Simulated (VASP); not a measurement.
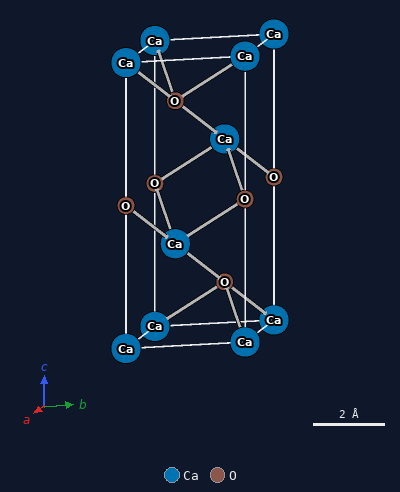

The input geometry (ball-and-stick view of the cell 3 times as large as that of the calculation, set on its symmetry axes, seen slightly off an axis). Near neighbours in the crystal (not all of them lie inside the picture): Ca has 6 O at 2.45 Å; O has 6 Ca at 2.45 Å.

## CaO: efg calculation

System: CaO (2 atoms in the cell).
Method: Kohn-Sham DFT of a periodic cell, PBE, VASP PAW PBE potentials, recommended, no spin polarisation (VASP 6.6.1).

The structure derives from an entry of the Crystallography Open Database. It belongs to a series of runs on one base structure; here: equal xy, yz and zx shear strains of -3 %, PAW files.

## INCAR
```
SYSTEM = CaO
ALGO = Fast
EDIFF = 1E-8
ENCUT = 520
GGA = PE
ISIF = 2
ISMEAR = -1
LASPH = .True.
LCHARG = .False.
LEFG = .True.
LREAL = .False.
LWAVE = .False.
NBANDS = 15
NELM = 80
PREC = Accurate
SIGMA = 0.02
```

## KPOINTS
```
k-points
0
Gamma
  11 11 11
  0 0 0
```

## POSCAR
```
CaO
1.0
   -0.0734700000      2.4122650000      2.4122650000
    2.4122650000     -0.0734700000      2.4122650000
    2.4122650000      2.4122650000     -0.0734700000
Ca O
1 1
Direct
    0.0000000000      0.0000000000      0.0000000000
    0.5000000000      0.5000000000      0.5000000000
```

Hardware: 1 thread of Intel Xeon (Sapphire Rapids), 256 GiB of memory available, shared host.

Launch command:
```bash
cat potpaw_PBE.64/Ca_sv/POTCAR potpaw_PBE.64/O/POTCAR > POTCAR
mpirun -np 1 vasp_std > vasp.out
```

## OSZICAR
```
N       E                     dE             d eps       ncg     rms          rms(c)
DAV:   1     0.123005586608E+03    0.12301E+03   -0.83887E+03  4380   0.109E+03
DAV:   2    -0.903454480922E+01   -0.13204E+03   -0.12355E+03  5395   0.285E+02
DAV:   3    -0.143509445326E+02   -0.53164E+01   -0.52780E+01  5341   0.592E+01
DAV:   4    -0.144893643795E+02   -0.13842E+00   -0.13834E+00  6178   0.860E+00
DAV:   5    -0.144903641434E+02   -0.99976E-03   -0.99971E-03  5322   0.696E-01    0.857E+00
RMM:   6    -0.128915757990E+02    0.15988E+01   -0.47297E+00  4541   0.113E+01    0.372E+00
RMM:   7    -0.127816637408E+02    0.10991E+00   -0.24210E-01  4794   0.377E+00    0.189E+00
RMM:   8    -0.127827722189E+02   -0.11085E-02   -0.11317E-01  5350   0.345E+00    0.651E-01
RMM:   9    -0.127770138368E+02    0.57584E-02   -0.11715E-02  6401   0.833E-01    0.211E-01
RMM:  10    -0.127772834231E+02   -0.26959E-03   -0.36880E-03  6412   0.392E-01    0.853E-02
RMM:  11    -0.127776512982E+02   -0.36788E-03   -0.82803E-04  6016   0.218E-01    0.479E-02
RMM:  12    -0.127776810158E+02   -0.29718E-04   -0.44346E-04  6471   0.127E-01    0.340E-02
RMM:  13    -0.127776765872E+02    0.44287E-05   -0.95656E-05  6932   0.560E-02    0.252E-02
RMM:  14    -0.127776754325E+02    0.11547E-05   -0.28308E-05  7083   0.261E-02    0.156E-02
RMM:  15    -0.127776748619E+02    0.57058E-06   -0.11183E-05  6132   0.254E-02    0.337E-03
RMM:  16    -0.127776756059E+02   -0.74399E-06   -0.39120E-06  6884   0.130E-02    0.575E-03
RMM:  17    -0.127776750672E+02    0.53871E-06   -0.12708E-06  6641   0.659E-03    0.132E-03
RMM:  18    -0.127776751386E+02   -0.71420E-07   -0.52429E-07  6556   0.374E-03    0.288E-04
RMM:  19    -0.127776752078E+02   -0.69172E-07   -0.16356E-07  6008   0.203E-03    0.421E-04
RMM:  20    -0.127776752066E+02    0.12374E-08   -0.56077E-08  5183   0.127E-03
   1 F= -.12777675E+02 E0= -.12777675E+02  d E =-.188761E-13
```

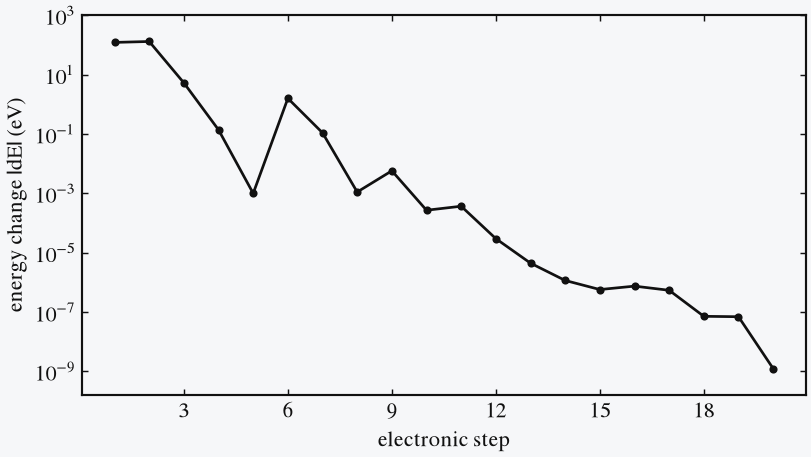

Convergence of the self-consistent field: energy change |dE| against the electronic step. It takes 20 electronic steps. The density is held fixed in the first few steps, and dE rises again when its update begins.

## Parts of OUTCAR
```
SYSTEM = CaO
   EDIFF = 1E-8
   ENCUT = 520
   GGA = PE
   ISIF = 2
   ISMEAR = -1
   LASPH = .True.
   LREAL = .False.
   NELM = 80
   PREC = Accurate

 ion  position               nearest neighbor table
   1  0.000  0.000  0.000-   2 2.45   2 2.45   2 2.45   2 2.45   2 2.45   2 2.45
   2  0.500  0.500  0.500-   1 2.45   1 2.45   1 2.45   1 2.45   1 2.45   1 2.45

  LATTYP: Found a trigonal (rhomboedric) cell.
 ALAT       =     3.4122489214
 COS(alpha) =     0.4693254694

  Lattice vectors:

 A1 = (  -0.0734700000,   2.4122650000,   2.4122650000)
 A2 = (   2.4122650000,  -0.0734700000,   2.4122650000)
 A3 = (   2.4122650000,   2.4122650000,  -0.0734700000)

Analysis of symmetry for initial positions (statically):
=====================================================================
 Subroutine PRICEL returns:
 Original cell was already a primitive cell.

 Routine SETGRP: Setting up the symmetry group for a
 trigonal (rhombohedral) supercell.

 Subroutine GETGRP returns: Found 12 space group operations
 (whereof 12 operations were pure point group operations)
 out of a pool of 12 trial point group operations.

The static configuration has the point symmetry D_3d.

Analysis of symmetry for dynamics (positions and initial velocities):
=====================================================================
 Subroutine PRICEL returns:
 Original cell was already a primitive cell.

 Routine SETGRP: Setting up the symmetry group for a
 trigonal (rhombohedral) supercell.

 Subroutine GETGRP returns: Found 12 space group operations
 (whereof 12 operations were pure point group operations)
 out of a pool of 12 trial point group operations.

The dynamic configuration has the point symmetry D_3d.

 Subroutine INISYM returns: Found 12 space group operations
 (whereof 12 operations are pure point group operations),
 and found     1 'primitive' translations

----------------------------------------------------------------------------------------

                                     Primitive cell

  volume of cell :      29.3562

  direct lattice vectors                    reciprocal lattice vectors
    -0.073470000  2.412265000  2.412265000    -0.198037217  0.204258281  0.204258281
     2.412265000 -0.073470000  2.412265000     0.204258281 -0.198037217  0.204258281
     2.412265000  2.412265000 -0.073470000     0.204258281  0.204258281 -0.198037217

  length of vectors
     3.412248921  3.412248921  3.412248921     0.350230824  0.350230824  0.350230824

  position of ions in fractional coordinates (direct lattice)
     0.000000000  0.000000000  0.000000000
     0.500000000  0.500000000  0.500000000

  ion indices of the primitive-cell ions
   primitive index   ion index
                 1           1
                 2           2

----------------------------------------------------------------------------------------

 KPOINTS: k-points

Automatic generation of k-mesh.
 Grid dimensions read from file:
 generate k-points for:   11   11   11

 Generating k-lattice:

  Cartesian coordinates                     Fractional coordinates (reciprocal lattice)
    -0.018003383  0.018568935  0.018568935     0.090909091 -0.000000000 -0.000000000
     0.018568935 -0.018003383  0.018568935    -0.000000000  0.090909091 -0.000000000
     0.018568935  0.018568935 -0.018003383    -0.000000000 -0.000000000  0.090909091

  Length of vectors
     0.031839166  0.031839166  0.031839166

  Shift w.r.t. Gamma in fractional coordinates (k-lattice)
     0.000000000  0.000000000  0.000000000

 Subroutine IBZKPT returns following result:
 ===========================================

 Found    146 irreducible k-points:

 Following reciprocal coordinates:
            Coordinates               Weight
  0.000000  0.000000  0.000000      1.000000
  0.090909  0.000000  0.000000      6.000000
  0.181818 -0.000000 -0.000000      6.000000
  0.272727  0.000000 -0.000000      6.000000
  0.363636  0.000000  0.000000      6.000000
  0.454545 -0.000000 -0.000000      6.000000
  0.090909  0.090909  0.000000      6.000000
  0.181818  0.090909  0.000000     12.000000
  0.272727  0.090909 -0.000000     12.000000
  0.363636  0.090909  0.000000     12.000000
  0.454545  0.090909 -0.000000     12.000000
 -0.454545  0.090909 -0.000000     12.000000
 -0.363636  0.090909 -0.000000     12.000000
 -0.272727  0.090909 -0.000000     12.000000
 -0.181818  0.090909  0.000000     12.000000
 -0.090909  0.090909  0.000000      6.000000
  0.181818  0.181818  0.000000      6.000000
  0.272727  0.181818  0.000000     12.000000
  0.363636  0.181818  0.000000     12.000000
  0.454545  0.181818  0.000000     12.000000
 -0.454545  0.181818 -0.000000     12.000000
 -0.363636  0.181818 -0.000000     12.000000
 -0.272727  0.181818 -0.000000     12.000000
 -0.181818  0.181818  0.000000      6.000000
 [... further k-points ...]
   k-points           NKPTS =    146   k-points in BZ     NKDIM =    146   number of bands    NBANDS=     15
   number of dos      NEDOS =    301   number of ions     NIONS =      2
   total plane-waves  NPLWV =  21952
   dimension x,y,z NGX =    28 NGY =   28 NGZ =   28
   dimension x,y,z NGXF=    56 NGYF=   56 NGZF=   56
   ions per type =               1   1
   NGX,Y,Z   is equivalent  to a cutoff of  13.64, 13.64, 13.64 a.u.
   NGXF,Y,Z  is equivalent  to a cutoff of  27.28, 27.28, 27.28 a.u.
 SYSTEM =  CaO
   PREC   = accura    normal or accurate (medium, high low for compatibility)
   ISTART =      0    job   : 0-new  1-cont  2-samecut
   ICHARG =      2    charge: 1-file 2-atom 10-const
   ISPIN  =      1    spin polarized calculation?
   LNONCOLLINEAR =      F non collinear calculations
   LSORBIT =      F    spin-orbit coupling
   LASPH  =      T    aspherical Exc in radial PAW
   ENCUT  =  520.0 eV  38.22 Ry    6.18 a.u.   6.34  6.34  6.34*2*pi/ulx,y,z
   NELM   =     80;   NELMIN=  2; NELMDL= -5     # of ELM steps
   EDIFF  = 0.1E-07   stopping-criterion for ELM
   LREAL  =      F    real-space projection
   EDIFFG = 0.1E-06   stopping-criterion for IOM
   NSW    =      0    number of steps for IOM
   IBRION =     -1    ionic relax: 0-MD 1-quasi-New 2-CG
   NFREE  =      0    steps in history (QN), initial steepest desc. (CG)
   ISIF   =      2    stress and relaxation
   ISYM   =      2    0-nonsym 1-usesym 2-fastsym
   POTIM  = 0.5000    time-step for ionic-motion
   TEBEG  =    0.0;   TEEND  =   0.0 temperature during run
   PSTRESS=    0.0 pullay stress
   NELECT =      16.0000    total number of electrons
   NUPDOWN=      -1.0000    fix difference up-down
   EMIN   =  10.00;   EMAX   =-10.00  energy-range for DOS
   EFERMI =   0.00;   METHOD = LEGACY
   ISMEAR =    -1;   SIGMA  =   0.02  broadening in eV -4-tet -1-fermi 0-gaus
   EFERMI_NEDOS =   21; number of points for ismear=-14 and -15
   IALGO  =     68    algorithm
   IMIX   =      4    mixing-type and parameters
     AMIX     =   0.40;   BMIX     =  1.00
     AMIX_MAG =   1.60;   BMIX_MAG =  1.00
  volume/ion in A,a.u.               =      14.68        99.05
  Fermi-wavevector in a.u.,A,eV,Ry     =   1.337257  2.527049 24.330691  1.788255
  Thomas-Fermi vector in A             =   2.465819
   LORBIT       =      0    0 simple, 1 ext, 2 COOP (PROOUT), +10 PAW based schemes
   GGA     = PE    functional components
   LHFCALC =     F    Hartree Fock is set to
   AEXX    =    0.0000 exact exchange contribution
   IVDW    =     0    specifies the selected vdW correction
   LEPSILON=     F    determine dielectric tensor
   LRPA    =     F    only Hartree local field effects (RPA)
 non-spin polarized calculation
 RMM-DIIS sequential band-by-band and
  energy-cutoff  :      520.00
  volume of cell :       29.36
 maximum number of plane-waves:       809
 NGX is ok and might be reduce to    28
   NGX = 13   NGY = 13   NGZ = 13

 number of electron      16.0000000 magnetization

 Free energy of the ion-electron system (eV)
  ---------------------------------------------------
  ext. energy  EPLUGINS =         0.00000000
  ---------------------------------------------------
  free energy    TOTEN  =       -12.77767521 eV

  energy without entropy =      -12.77767521  energy(sigma->0) =      -12.77767521

 E-fermi :   2.6362     XC(G=0): -10.2075     alpha+bet :-12.7420

 val. band max:        2.1461303344   @ k =   0.0000   0.0000   0.0000
 cond. band min:       5.7177462993   @ k =   0.4545   0.4545   0.0000
 fundamental gap:      3.5716159649
 Fermi energy:         2.6361700667

 k-point     1 :       0.0000    0.0000    0.0000
  band No.  band energies     occupation
      1     -35.8410      2.00000
      2     -16.6422      2.00000
      3     -16.6377      2.00000
      4     -16.6377      2.00000
      5     -13.3776      2.00000
      6       2.0046      2.00000
      7       2.0046      2.00000
      8       2.1461      2.00000
      9       6.2957      0.00000
     10       7.9641      0.00000
     11       7.9641      0.00000
     12       8.4358      0.00000
     13       9.5477      0.00000
     14       9.5477      0.00000
     15      16.7739      0.00000

 k-point     2 :       0.0909    0.0000    0.0000
  band No.  band energies     occupation
      1     -35.8349      2.00000
      2     -16.7254      2.00000
      3     -16.6459      2.00000
      4     -16.6401      2.00000
      5     -13.2833      2.00000
      6       1.7229      2.00000
      7       1.8991      2.00000
      8       2.0366      2.00000
      9       6.6679      0.00000
     10       7.9770      0.00000
     11       8.0923      0.00000
     12       8.5370      0.00000
     13       9.7246      0.00000
     14       9.7263      0.00000
     15      17.0538      0.00000

 k-point     3 :       0.1818   -0.0000   -0.0000
  band No.  band energies     occupation
      1     -35.8188      2.00000
      2     -16.9391      2.00000
      3     -16.6572      2.00000
      4     -16.6466      2.00000
      5     -13.0497      2.00000
      6       1.0789      2.00000
      7       1.6355      2.00000
      8       1.7886      2.00000
      9       7.5399      0.00000
     10       8.0270      0.00000
     11       8.4482      0.00000
     12       8.8756      0.00000
     13      10.1971      0.00000
     14      10.2040      0.00000
     15      17.4855      0.00000

 k-point     4 :       0.2727    0.0000   -0.0000
  band No.  band energies     occupation
      1     -35.7975      2.00000
      2     -17.1868      2.00000
      3     -16.6720      2.00000
      4     -16.6551      2.00000
      5     -12.7745      2.00000
      6       0.3961      2.00000
      7       1.3247      2.00000
      8       1.4994      2.00000
      9       8.1681      0.00000
     10       8.5778      0.00000
     11       8.9507      0.00000
     12       9.4004      0.00000
     13      10.8294      0.00000
     14      10.8435      0.00000
     15      17.1097      0.00000

 k-point     5 :       0.3636    0.0000    0.0000
  band No.  band energies     occupation
      1     -35.7779      2.00000
      2     -17.3915      2.00000
      3     -16.6854      2.00000
      4     -16.6628      2.00000
      5     -12.5429      2.00000
      6      -0.1413      2.00000
      7       1.0656      2.00000
      8       1.2584      2.00000
      9       8.4522      0.00000
     10       9.4622      0.00000
     11       9.4716      0.00000
     12       9.9420      0.00000
     13      11.4633      0.00000
     14      11.4816      0.00000
     15      16.1457      0.00000

 [... the levels of 18 k-points are left out ...]

 k-point    24 :      -0.1818    0.1818    0.0000
  band No.  band energies     occupation
      1     -35.7913      2.00000
      2     -17.1470      2.00000
      3     -16.7669      2.00000
      4     -16.6565      2.00000
      5     -12.7676      2.00000
      6       0.3690      2.00000
      7       1.3060      2.00000
      8       1.5233      2.00000
      9       8.0006      0.00000
     10       8.4729      0.00000
     11       9.0897      0.00000
     12       9.6114      0.00000
     13      10.9480      0.00000
     14      11.2834      0.00000
     15      17.4913      0.00000

 [... further k-points ...]

------------------------ aborting loop because EDIFF is reached ----------------------------------------

  FORCE on cell =-STRESS in cart. coord.  units (eV):
  Direction    XX          YY          ZZ          XY          YZ          ZX
  --------------------------------------------------------------------------------------
  -------------------------------------------------------------------------------------
  Total       -0.6473254     -0.6473254     -0.6473254      0.3780375      0.3780375      0.3780375
  in kB      -35.3291401    -35.3291401    -35.3291401     20.6321909     20.6321909     20.6321909
  external PRESSURE =     -35.3291401 kB  Pullay stress =       0.0000000 kB

 VOLUME and BASIS-vectors are now :
 -----------------------------------------------------------------------------
  energy-cutoff  :      520.00
  volume of cell :       29.36
      direct lattice vectors                 reciprocal lattice vectors
    -0.073470000  2.412265000  2.412265000    -0.198037217  0.204258281  0.204258281
     2.412265000 -0.073470000  2.412265000     0.204258281 -0.198037217  0.204258281
     2.412265000  2.412265000 -0.073470000     0.204258281  0.204258281 -0.198037217

 POSITION                                       TOTAL-FORCE (eV/Angst)
 -----------------------------------------------------------------------------------
      0.00000      0.00000      0.00000         0.000000      0.000000      0.000000
      2.37553      2.37553      2.37553        -0.000000     -0.000000     -0.000000
 -----------------------------------------------------------------------------------
    total drift:                                0.000000      0.000000      0.000000

  FREE ENERGIE OF THE ION-ELECTRON SYSTEM (eV)
  ---------------------------------------------------
  free  energy   TOTEN  =       -12.7776752066 eV

  energy  without entropy=      -12.7776752066  energy(sigma->0) =      -12.77767521

 Electric field gradients (V/A^2)
---------------------------------------------------------------------
 ion       V_xx      V_yy      V_zz      V_xy      V_xz      V_yz
---------------------------------------------------------------------
   1      -0.000    -0.000     0.000     4.063     4.063     4.063
   2      -0.000     0.000    -0.000    -2.229    -2.229    -2.229
---------------------------------------------------------------------

 Electric field gradients after diagonalization (V/A^2)
 (convention: |V_zz| > |V_xx| > |V_yy|)
----------------------------------------------------------------------
 ion       V_xx      V_yy      V_zz     asymmetry (V_yy - V_xx)/ V_zz
----------------------------------------------------------------------
   1      -4.063    -4.063     8.127       0.000
   2       2.229     2.229    -4.457       0.000
----------------------------------------------------------------------

           NMR quadrupolar parameters

 Cq : quadrupolar parameter    Cq=e*Q*V_zz/h
 eta: asymmetry parameters     (V_yy - V_xx)/ V_zz
 Q  : nuclear electric quadrupole moment in mb (millibarn)
----------------------------------------------------------------------
 ion       Cq(MHz)       eta       Q (mb)
----------------------------------------------------------------------
   1       0.020       0.000       1.000
   2      -0.011       0.000       1.000
----------------------------------------------------------------------
```

## CONTCAR
```
CaO
   1.00000000000000
    -0.0734700000000000    2.4122650000000001    2.4122650000000001
     2.4122650000000001   -0.0734700000000000    2.4122650000000001
     2.4122650000000001    2.4122650000000001   -0.0734700000000000
  Ca              O
     1     1
Direct
     0.0000000000000000    0.0000000000000000    0.0000000000000000
     0.5000000000000000    0.5000000000000000    0.5000000000000000

  0.00000000E+00  0.00000000E+00  0.00000000E+00
  0.00000000E+00  0.00000000E+00  0.00000000E+00
```

## Key numbers

| quantity | value |
| --- | --- |
| outcome | converged |
| space group (tolerance 0.01 Å) | R-3m (166) |
| electrons treated | 16 |
| free energy | −12.7777 eV |
| Fermi energy of the self-consistent step | 2.636 eV |
| gap on the k-point mesh | 3.57 eV |
| pressure | −3.53 GPa |
| largest force (length of the vector) | under 0.001 eV/Å |
| wall time | 2.2 min |
| peak memory | 0.2 GiB |
